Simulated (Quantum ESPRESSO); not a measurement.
# CoTe2 (Mattagamite): magnetism against volume

Aim: follow moments and order energies of CoTe2 (Mattagamite) with volume.

Program: Quantum ESPRESSO 7.5. Level of theory: PBE with U = 3.5 eV on Co d (ortho-atomic projectors); plane waves with GBRV 1.5 PBE potentials, no spin-orbit coupling. Results are calculated unless marked as measured.

The database entry behind the starting cell is an old determination (1938), so it need not match the best structure at ambient conditions.

## 1. Set-up

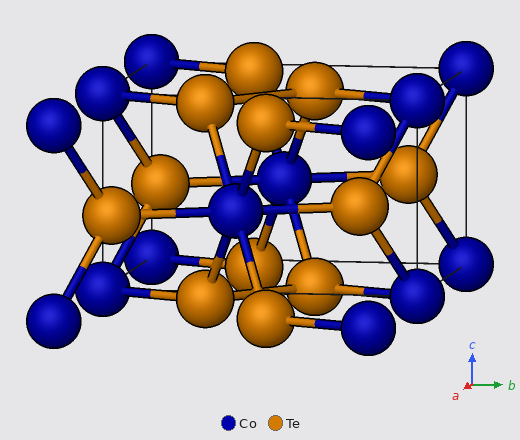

The starting structure, seen slightly off an axis (cobalt blue, tellurium orange). 2×1×1 cells are drawn. Some periodic images of atoms are drawn too.

The cell comes from the Crystallography Open Database.

## 2. Volume 0.92, ferro ++

All lengths scale alike; the factor is that of the volume. Atoms keep their fractional places. Seeded atoms are those given a starting moment.

pw.in

```
&CONTROL
  calculation = 'scf'
  prefix = 'pwscf'
  outdir = './tmp'
  pseudo_dir = './pseudo'
  disk_io = 'nowf'
  tprnfor = .true.
  tstress = .true.
/
&SYSTEM
  ibrav = 0
  celldm(1) = 8
  nat = 6
  ntyp = 2
  ecutwfc = 40
  ecutrho = 280
  nbnd = 42
  occupations = 'smearing'
  smearing = 'fd'
  degauss = 0.00367493
  nspin = 2
  starting_magnetization(1) = 0.1765
  starting_magnetization(2) = 0
/
&ELECTRONS
  conv_thr = 1.2d-08
  electron_maxstep = 150
  mixing_beta = 0.3
/
ATOMIC_SPECIES
Co     58.9332 co_pbe_v1.2.uspp.F.UPF
Te    127.6000 te_pbe_v1.uspp.F.UPF
CELL_PARAMETERS alat
   1.2178560559591    0.0000000000000    0.0000000000000
   0.0000000000000    1.4469076476946    0.0000000000000
   0.0000000000000    0.0000000000000    0.8918538406390
ATOMIC_POSITIONS crystal
Co      0.0000000000    0.0000000000    0.0000000000
Co      0.5000000000    0.5000000000    0.5000000000
Te      0.2200000000    0.3600000000    0.0000000000
Te      0.2800000000    0.8600000000    0.5000000000
Te      0.7800000000    0.6400000000    0.0000000000
Te      0.7200000000    0.1400000000    0.5000000000
K_POINTS automatic
6 6 6 0 0 0
HUBBARD {ortho-atomic}
U Co-3d 3.5000
```

Command:

```sh
> OMP_NUM_THREADS=1 mpirun -n 2 pw.x -nk 2 -in pw.in > pw.out
```

What it wrote:

```text
Program PWSCF v.7.5 starts

     Message from routine setup:
     using ibrav=0 with symmetry is DISCOURAGED, use correct ibrav instead

     K-points division:     npool     =       2
     Subspace diagonalization in iterative solution of the eigenvalue problem:

     bravais-lattice index     =            0
     lattice parameter (alat)  =       8.0000  a.u.
     unit-cell volume          =     804.6378 (a.u.)^3
     number of atoms/cell      =            6
     number of atomic types    =            2
     number of electrons       =        58.00
     number of Kohn-Sham states=           42
     kinetic-energy cutoff     =      40.0000  Ry
     charge density cutoff     =     280.0000  Ry
     scf convergence threshold =      1.2E-08
     mixing beta               =       0.3000
     number of iterations used =            8  plain     mixing
     Exchange-correlation= SLA  PW   PBE  PBE
                           (   1   4   3   4   0   0   0)
     Hubbard projectors: ortho-atomic
     Hubbard parameters of DFT+U (Dudarev formulation) in eV:
     U(Co-3d) =  3.5000

     Internal variables: lda_plus_u =T, lda_plus_u_kind = 0

     Internal variables: orbital_resolved =F, hub_pot_fix =F, apply_U = F

     celldm(1)=   8.000000  celldm(2)=   0.000000  celldm(3)=   0.000000
     celldm(4)=   0.000000  celldm(5)=   0.000000  celldm(6)=   0.000000

     crystal axes: (cart. coord. in units of alat)
               a(1) = (   1.217856   0.000000   0.000000 )
               a(2) = (   0.000000   1.446908   0.000000 )
               a(3) = (   0.000000   0.000000   0.891854 )

     reciprocal axes: (cart. coord. in units 2 pi/alat)
               b(1) = (  0.821115  0.000000  0.000000 )
               b(2) = (  0.000000  0.691129  0.000000 )
               b(3) = (  0.000000  0.000000  1.121260 )

     PseudoPot. # 1 for Co read from file:
     co_pbe_v1.2.uspp.F.UPF
     Pseudo is Ultrasoft + core correction, Zval = 17.0

     PseudoPot. # 2 for Te read from file:
     te_pbe_v1.uspp.F.UPF
     Pseudo is Ultrasoft + core correction, Zval =  6.0

     atomic species   valence    mass     pseudopotential
     Co               17.00    58.93320     Co( 1.00)
     Te                6.00   127.60000     Te( 1.00)

     Starting magnetic structure
     atomic species   magnetization
     Co              0.176
     Te              0.000

      8 Sym. Ops., with inversion, found ( 4 have fractional translation)

   Cartesian axes

     site n.     atom                  positions (alat units)
         1        Co     tau(   1) = (   0.0000000   0.0000000   0.0000000  )
         2        Co     tau(   2) = (   0.6089280   0.7234538   0.4459269  )
         3        Te     tau(   3) = (   0.2679283   0.5208868   0.0000000  )
         4        Te     tau(   4) = (   0.3409997   1.2443406   0.4459269  )
         5        Te     tau(   5) = (   0.9499277   0.9260209   0.0000000  )
         6        Te     tau(   6) = (   0.8768564   0.2025671   0.4459269  )

     number of k points=    64  Fermi-Dirac smearing, width (Ry)=  0.0037
                       cart. coord. in units 2pi/alat
        k(    1) = (   0.0000000   0.0000000   0.0000000), wk =   0.0046296
        k(    2) = (   0.0000000   0.0000000   0.1868767), wk =   0.0092593
        k(    3) = (   0.0000000   0.0000000   0.3737533), wk =   0.0092593
        k(    4) = (   0.0000000   0.0000000  -0.5606300), wk =   0.0046296
        k(    5) = (   0.0000000   0.1151882   0.0000000), wk =   0.0092593
        [... 59 further k-points ...]

     Dense  grid:    63593 G-vectors     FFT dimensions: (  54,  64,  40)

     Smooth grid:    27557 G-vectors     FFT dimensions: (  40,  48,  30)

     Check: negative core charge=   -0.000006
     Generating pointlists ...
     new r_m :   0.2416 (alat units)  1.9330 (a.u.) for type    1
     new r_m :   0.2416 (alat units)  1.9330 (a.u.) for type    2

     Initial potential from superposition of free atoms

     starting charge      55.9991, renormalised to      58.0000

     STARTING HUBBARD OCCUPATIONS:

     =================== HUBBARD OCCUPATIONS ===================
     ------------------------ ATOM    1 ------------------------
     Tr[ns(  1)] (up, down, total) =   5.00000  2.00000  7.00000
     Atomic magnetic moment for atom   1 =   3.00000
     [... lines left out ...]
     ------------------------ ATOM    2 ------------------------
     Tr[ns(  2)] (up, down, total) =   5.00000  2.00000  7.00000
     Atomic magnetic moment for atom   2 =   3.00000
     [... lines left out ...]
     Number of occupied Hubbard levels =   14.0000

     Atomic wfc used for Hubbard projectors are orthogonalized

     Starting wfcs are   42 randomized atomic wfcs

     Self-consistent Calculation

     iteration #  1     ecut=    40.00 Ry     beta= 0.30
     Davidson diagonalization with overlap
     ethr =  1.00E-02,  avg # of iterations =  5.2

     =================== HUBBARD OCCUPATIONS ===================
     ------------------------ ATOM    1 ------------------------
     Tr[ns(  1)] (up, down, total) =   4.32841  0.84368  5.17209
     Atomic magnetic moment for atom   1 =   3.48473
     [... lines left out ...]
     ------------------------ ATOM    2 ------------------------
     Tr[ns(  2)] (up, down, total) =   4.32841  0.84368  5.17209
     Atomic magnetic moment for atom   2 =   3.48473
     [... lines left out ...]
     Number of occupied Hubbard levels =   10.3442

     total energy              =    -697.48420991 Ry
     estimated scf accuracy    <      14.08406949 Ry

     total magnetization       =     7.03 Bohr mag/cell
     absolute magnetization    =     7.25 Bohr mag/cell

     iteration #  2     ecut=    40.00 Ry     beta= 0.30
     Davidson diagonalization with overlap
     ethr =  1.00E-02,  avg # of iterations =  3.0

     total energy              =    -701.28782719 Ry
     estimated scf accuracy    <      21.65212642 Ry

     total magnetization       =     0.37 Bohr mag/cell
     absolute magnetization    =     0.41 Bohr mag/cell

     [... further iterations left out ...]

     iteration # 19     ecut=    40.00 Ry     beta= 0.30
     Davidson diagonalization with overlap
     ethr =  1.62E-10,  avg # of iterations =  1.2

     total energy              =    -702.66839509 Ry
     estimated scf accuracy    <       0.00000001 Ry

     total magnetization       =     2.00 Bohr mag/cell
     absolute magnetization    =     2.85 Bohr mag/cell

     iteration # 20     ecut=    40.00 Ry     beta= 0.30
     Davidson diagonalization with overlap
     ethr =  2.19E-11,  avg # of iterations =  2.0

     Magnetic moment per site  (integrated on atomic sphere of radius R)
     atom   1 (R=0.242)  charge= 15.7475  magn=  1.1483
     atom   2 (R=0.242)  charge= 15.7475  magn=  1.1483
     atom   3 (R=0.242)  charge=  2.5632  magn= -0.0340
     atom   4 (R=0.242)  charge=  2.5632  magn= -0.0340
     atom   5 (R=0.242)  charge=  2.5632  magn= -0.0340
     atom   6 (R=0.242)  charge=  2.5632  magn= -0.0340

     End of self-consistent calculation

     =================== HUBBARD OCCUPATIONS ===================
     ------------------------ ATOM    1 ------------------------
     Tr[ns(  1)] (up, down, total) =   4.56914  3.42805  7.99719
     Atomic magnetic moment for atom   1 =   1.14109
     [... lines left out ...]
     ------------------------ ATOM    2 ------------------------
     Tr[ns(  2)] (up, down, total) =   4.56914  3.42805  7.99719
     Atomic magnetic moment for atom   2 =   1.14109
     [... lines left out ...]
     Number of occupied Hubbard levels =   15.9944

     Number of k-points >= 100: set verbosity='high' to print the bands.

     the Fermi energy is    12.0148 ev

!    total energy              =    -702.66839510 Ry
     estimated scf accuracy    <          5.3E-09 Ry
     smearing contrib. (-TS)   =      -0.00123515 Ry
     internal energy E=F+TS    =    -702.66715995 Ry

     The total energy is F=E-TS. E is the sum of the following terms:
     one-electron contribution =    -523.71832114 Ry
     hartree contribution      =     292.20746174 Ry
     xc contribution           =    -123.97969722 Ry
     ewald contribution        =    -347.45354669 Ry
     Hubbard energy            =       0.27694336 Ry

     total magnetization       =     2.00 Bohr mag/cell
     absolute magnetization    =     2.85 Bohr mag/cell

     convergence has been achieved in  20 iterations

     Forces acting on atoms (cartesian axes, Ry/au):

     atom    1 type  1   force =     0.00000000    0.00000000    0.00000000
     atom    2 type  1   force =     0.00000000    0.00000000    0.00000000
     atom    3 type  2   force =    -0.00430198    0.00657375   -0.00000000
     atom    4 type  2   force =     0.00430198    0.00657375   -0.00000000
     atom    5 type  2   force =     0.00430198   -0.00657375   -0.00000000
     atom    6 type  2   force =    -0.00430198   -0.00657375   -0.00000000

     Total force =     0.015713     Total SCF correction =     0.000006

     Computing stress (Cartesian axis) and pressure

          total   stress  (Ry/bohr**3)                   (kbar)     P=      160.28
   0.00100685   0.00000000   0.00000000          148.11        0.00        0.00
   0.00000000   0.00117008   0.00000000            0.00      172.12        0.00
   0.00000000   0.00000000   0.00109176            0.00        0.00      160.60

=------------------------------------------------------------------------------=
   JOB DONE.
=------------------------------------------------------------------------------=
```

The job ended after 2.9 min (2 MPI ranks of Intel Xeon 6975P-C (Granite Rapids), shared host; peak memory 0.74 GiB).

Spin moment in the atom's sphere by atom:

```tsv
atom	spin moment in the atom's sphere (μB)
Co1	1.15
Co2	1.15
Te3	-0.03
Te4	-0.03
Te5	-0.03
Te6	-0.03
```

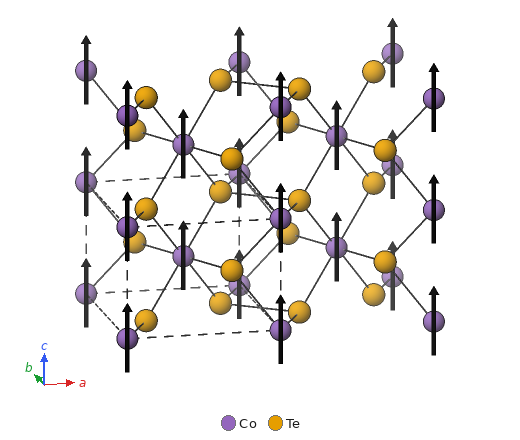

Spin moment in the atom's sphere as arrows, the longest 1.15 μB. Up and down stand for the sign. Arrows give size and sign along the axis of quantisation, drawn up and down the page. 2×1×2 cells are drawn. Some periodic images of atoms are drawn too.

Numbers from this step:

```yaml
smearing_term_ts: 0.01681 eV
pressure: 16.03 GPa
magnetization: 2 μB
absolute_magnetization: 2.852 μB
final_state: ferromagnetic
```

## 3. Volume 0.92, antiferro +-

pw.in, as its differences from that of step 2:

```diff
@@ -13,6 +13,6 @@
   nat = 6
-  ntyp = 2
+  ntyp = 3
   ecutwfc = 40
   ecutrho = 280
-  nbnd = 42
+  nbnd = 39
   occupations = 'smearing'
@@ -22,3 +22,4 @@
   starting_magnetization(1) = 0.1765
-  starting_magnetization(2) = 0
+  starting_magnetization(2) = -0.1765
+  starting_magnetization(3) = 0
 /
@@ -30,3 +31,4 @@
 ATOMIC_SPECIES
-Co     58.9332 co_pbe_v1.2.uspp.F.UPF
+Co1    58.9332 co_pbe_v1.2.uspp.F.UPF
+Co2    58.9332 co_pbe_v1.2.uspp.F.UPF
 Te    127.6000 te_pbe_v1.uspp.F.UPF
@@ -37,4 +39,4 @@
 ATOMIC_POSITIONS crystal
-Co      0.0000000000    0.0000000000    0.0000000000
-Co      0.5000000000    0.5000000000    0.5000000000
+Co1     0.0000000000    0.0000000000    0.0000000000
+Co2     0.5000000000    0.5000000000    0.5000000000
 Te      0.2200000000    0.3600000000    0.0000000000
@@ -46,2 +48,3 @@
 HUBBARD {ortho-atomic}
-U Co-3d 3.5000
+U Co1-3d 3.5000
+U Co2-3d 3.5000
```

What it wrote:

```text
     [... lines left out ...]
Program PWSCF v.7.5 starts
     [... lines left out ...]
     number of atoms/cell      =            6
     [... lines left out ...]
     number of electrons       =        58.00
     number of Kohn-Sham states=           39
     kinetic-energy cutoff     =      40.0000  Ry
     charge density cutoff     =     280.0000  Ry
     scf convergence threshold =      1.2E-08
     [... lines left out ...]
      4 Sym. Ops., with inversion, found
     [... lines left out ...]
     number of k points=    80  Fermi-Dirac smearing, width (Ry)=  0.0037
     [... lines left out ...]
     iteration # 26     ecut=    40.00 Ry     beta= 0.30
     [... lines left out ...]
     Magnetic moment per site  (integrated on atomic sphere of radius R)
     atom   1 (R=0.242)  charge= 15.7548  magn=  1.0014
     atom   2 (R=0.242)  charge= 15.7547  magn= -1.0016
     atom   3 (R=0.242)  charge=  2.5613  magn=  0.0116
     atom   4 (R=0.242)  charge=  2.5613  magn= -0.0116
     atom   5 (R=0.242)  charge=  2.5613  magn=  0.0116
     atom   6 (R=0.242)  charge=  2.5613  magn= -0.0116
     [... lines left out ...]
     Tr[ns(  1)] (up, down, total) =   4.50707  3.50713  8.01420
     [... lines left out ...]
     Tr[ns(  2)] (up, down, total) =   3.50706  4.50712  8.01418
     [... lines left out ...]
     the Fermi energy is    12.0433 ev
!    total energy              =    -702.64885918 Ry
     estimated scf accuracy    <          8.4E-09 Ry
     smearing contrib. (-TS)   =      -0.00186271 Ry
     [... lines left out ...]
     total magnetization       =    -0.00 Bohr mag/cell
     absolute magnetization    =     2.43 Bohr mag/cell
     convergence has been achieved in  26 iterations
     [... lines left out ...]
     Total force =     0.018095     Total SCF correction =     0.000023
     [... lines left out ...]
          total   stress  (Ry/bohr**3)                   (kbar)     P=      156.90
     [... lines left out ...]
```

Elapsed: 4.1 min, on 2 MPI ranks; peak memory 0.8 GiB.

Spin moment in the atom's sphere by atom:

```tsv
atom	spin moment in the atom's sphere (μB)
Co1	1.00
Co2	-1.00
Te3	0.01
Te4	-0.01
Te5	0.01
Te6	-0.01
```

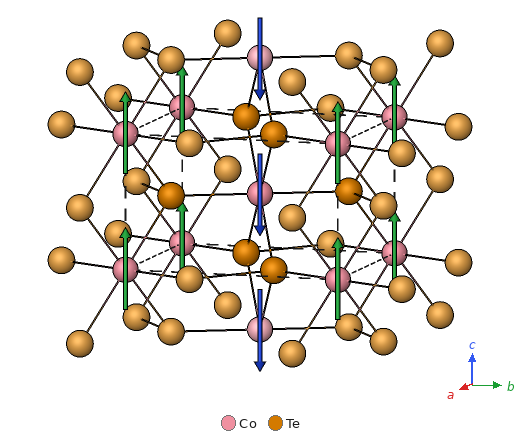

Spin moment in the atom's sphere as arrows, the longest 1.00 μB. Up and down stand for the sign. Arrows give size and sign along the axis of quantisation, drawn up and down the page. The two directions have two colours. Some periodic images of atoms are drawn too.

Read from the output:

| Quantity | Value |
| --- | --- |
| smearing term TS | 0.02534 eV |
| pressure | 15.69 GPa |
| magnetization | 0 μB |
| absolute magnetization | 2.435 μB |
| final state | antiferromagnetic |

## 4. Volume 0.92, no spin polarisation

pw.in, as its differences from that of step 3:

```diff
@@ -13,3 +13,3 @@
   nat = 6
-  ntyp = 3
+  ntyp = 2
   ecutwfc = 40
@@ -20,6 +20,2 @@
   degauss = 0.00367493
-  nspin = 2
-  starting_magnetization(1) = 0.1765
-  starting_magnetization(2) = -0.1765
-  starting_magnetization(3) = 0
 /
@@ -31,4 +27,3 @@
 ATOMIC_SPECIES
-Co1    58.9332 co_pbe_v1.2.uspp.F.UPF
-Co2    58.9332 co_pbe_v1.2.uspp.F.UPF
+Co     58.9332 co_pbe_v1.2.uspp.F.UPF
 Te    127.6000 te_pbe_v1.uspp.F.UPF
@@ -39,4 +34,4 @@
 ATOMIC_POSITIONS crystal
-Co1     0.0000000000    0.0000000000    0.0000000000
-Co2     0.5000000000    0.5000000000    0.5000000000
+Co      0.0000000000    0.0000000000    0.0000000000
+Co      0.5000000000    0.5000000000    0.5000000000
 Te      0.2200000000    0.3600000000    0.0000000000
@@ -48,3 +43,2 @@
 HUBBARD {ortho-atomic}
-U Co1-3d 3.5000
-U Co2-3d 3.5000
+U Co-3d 3.5000
```

What it wrote:

```text
     [... lines left out ...]
Program PWSCF v.7.5 starts
     [... lines left out ...]
     number of atoms/cell      =            6
     [... lines left out ...]
     number of electrons       =        58.00
     number of Kohn-Sham states=           39
     kinetic-energy cutoff     =      40.0000  Ry
     charge density cutoff     =     280.0000  Ry
     scf convergence threshold =      1.2E-08
     [... lines left out ...]
      8 Sym. Ops., with inversion, found ( 4 have fractional translation)
     [... lines left out ...]
     number of k points=    64  Fermi-Dirac smearing, width (Ry)=  0.0037
     [... lines left out ...]
     iteration # 20     ecut=    40.00 Ry     beta= 0.30
     [... lines left out ...]
     Tr[ns(  1)] =   8.09443
     [... lines left out ...]
     Tr[ns(  2)] =   8.09443
     [... lines left out ...]
     the Fermi energy is    12.1121 ev
!    total energy              =    -702.63183728 Ry
     estimated scf accuracy    <          4.2E-09 Ry
     smearing contrib. (-TS)   =      -0.00308011 Ry
     [... lines left out ...]
     convergence has been achieved in  20 iterations
     [... lines left out ...]
     Total force =     0.025889     Total SCF correction =     0.000007
     [... lines left out ...]
          total   stress  (Ry/bohr**3)                   (kbar)     P=      126.46
     [... lines left out ...]
```

Wall time 86 s (2 MPI ranks); peak memory 0.45 GiB; 2.9 min of CPU time.

Numbers from this step:

* smearing term TS: 0.04191 eV
* pressure: 12.65 GPa
* final state: non-magnetic (no spin polarisation)

(Continued in part 2 of 2.)

[Logs and program files are shortened in this print: banners, set-up blocks, solver, clock and traceback lines can be left out without a mark of their own.]

[Logs are printed without paths, hosts, clocks, repeated set-up lines and the standing remarks that a program may print on its own settings, such as how far it seeks lower states.]

[Hosts, paths, dates, database ids (printed as entryN), source tags and the programs' standing remarks are cut or masked in the printed files.]

[Where a cell is said to come from a database of computed structures, the database is the Materials Project.]
